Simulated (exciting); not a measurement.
## ScSi$_{2}$: 7 runs along one coordinate

System: ScSi$_{2}$ (P6/mmm, 3 atoms in the cell).
Method: Kohn-Sham DFT of a periodic cell, PBE, all-electron LAPW+lo, shipped species files, no spin polarisation (exciting sodium).

The 7 runs differ only in the geometry, by an even scaling of the cell at fixed fractional positions. The structure derives from an entry of the Crystallography Open Database.

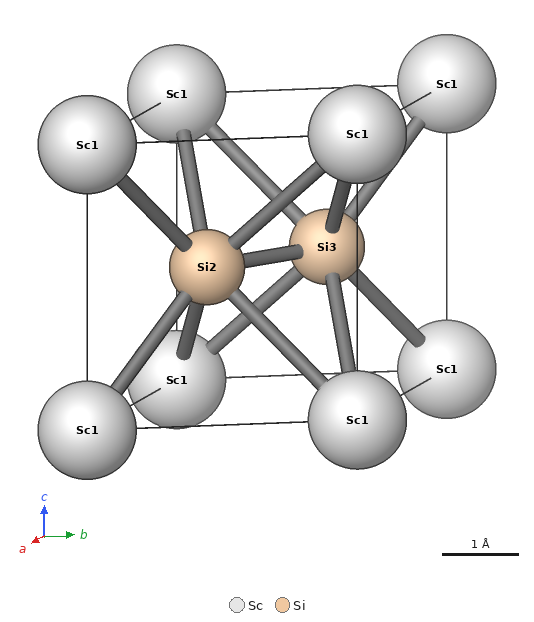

Figure 1. The structure of run 4 (ball-and-stick view of the cell of the calculation, seen slightly off an axis; atoms are numbered from 1 in the order of the input).

**Input of run 4**
```
<input>
  <title>ScSi2</title>
  <structure speciespath="./" tshift="false">
    <crystal scale="1">
      <basevect>6.916397616130 0.000000000000 0.000000000000</basevect>
      <basevect>-3.458198808065 5.989776038335 0.000000000000</basevect>
      <basevect>0.000000000000 0.000000000000 7.313240102302</basevect>
    </crystal>
    <species speciesfile="Sc.xml" rmt="2">
      <atom coord="0.000000000000 0.000000000000 0.000000000000"/>
    </species>
    <species speciesfile="Si.xml" rmt="1.91">
      <atom coord="0.666666666700 0.333333333300 0.500000000000"/>
      <atom coord="0.333333333300 0.666666666700 0.500000000000"/>
    </species>
  </structure>
  <groundstate do="fromscratch" ngridk="8 8 7" rgkmax="8.6" gmaxvr="14" lmaxapw="10" lmaxmat="10" lmaxvr="8" xctype="GGA_PBE" stype="Fermi Dirac" swidth="0.00183747" nempty="16" ValenceRelativity="iora*" epsengy="1e-05" epspot="1e-05" maxscl="60" tforce="true" outputlevel="normal"/>
</input>
```

Command:
```bash
OMP_NUM_THREADS=1 exciting_smp
```

Run 6 has the same physical settings and fractional positions; its lattice vectors (Å) are:
```
   3.708163    0.000000    0.000000
  -1.854082    3.211364    0.000000
   0.000000    0.000000    3.920927
```

**Results, with one run withheld**

| run | volume per atom (Å³) | free energy per atom, from the lowest run given (meV) |
| --- | --- | --- |
| 1 | 14.067 | 288.47 |
| 2 | 14.367 | 220.69 |
| 3 | 14.666 | 161.77 |
| 4 | 14.965 | 110.89 |
| 5 | 15.265 | 67.41 |
| 6 | 15.564 | ? |
| 7 | 15.863 | 0.00 |

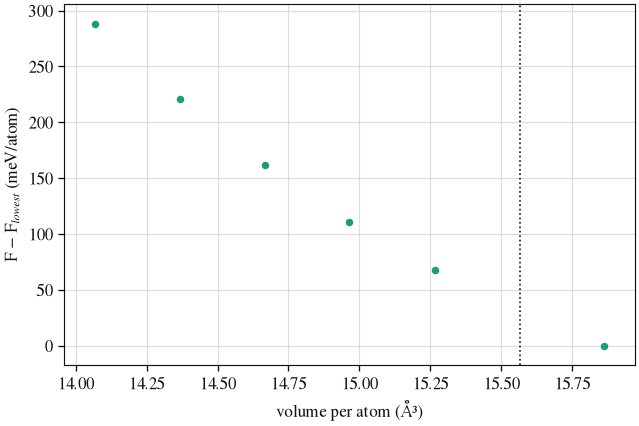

Figure 2. Free energy per atom of the runs given; the dotted line marks run 6.

Fit the runs given and predict run 6.

A cubic polynomial in V^(−2/3) (the Birch–Murnaghan form), fitted to the 6 runs given, misses them by at most 0.07 meV per atom. With x = V^(−2/3) − 0.16555 Å⁻², it reads F = 130.29 + 22503 x + 5.9874e+05 x² − 1.7093e+05 x³ (meV per atom). At run 6 it gives 30.59 meV per atom, and the run itself gives 30.62. The fit has no minimum inside this range.

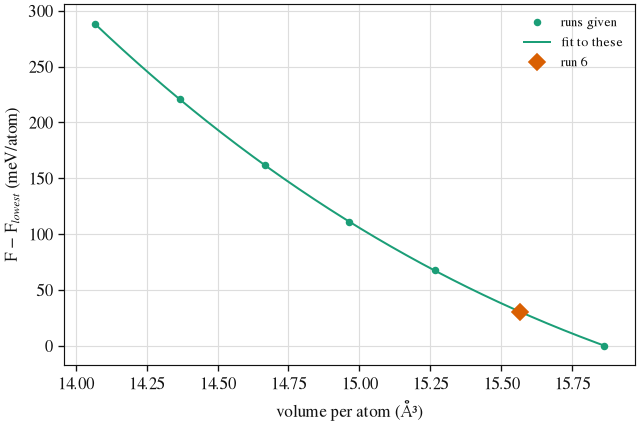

Figure 3. The fit and the withheld run.

**Some lines of the output (run 6)**
```
[...]
 Absolute change in total energy   (target) :  0.824181E-04  ( 0.100000E-04)
 Total energy                               :     -1344.31856245
 Fermi energy                               :         0.37202135
 DOS at Fermi energy (states/Ha/cell)       :        41.88863298
 Absolute change in total energy   (target) :  0.117499E-04  ( 0.100000E-04)
 Total energy                               :     -1344.31856188
 Fermi energy                               :         0.37202136
 DOS at Fermi energy (states/Ha/cell)       :        41.88862550
 Absolute change in total energy   (target) :  0.568840E-06  ( 0.100000E-04)
 Total energy                               :     -1344.31856268
 DOS at Fermi energy (states/Ha/cell)       :        41.88862926
 Absolute change in total energy   (target) :  0.801833E-06  ( 0.100000E-04)
 Total energy                               :     -1344.31856291
 DOS at Fermi energy (states/Ha/cell)       :        41.88862971
```

Wall-clock times with 3 atoms in the input: PBE equation of state (6 runs), 2.5 to 3.8 min each; PBE single point, 2.9 min. They ran on one thread of Arm Neoverse V2. Each time covers all that its run computed. The hosts were shared, so the times are rough.
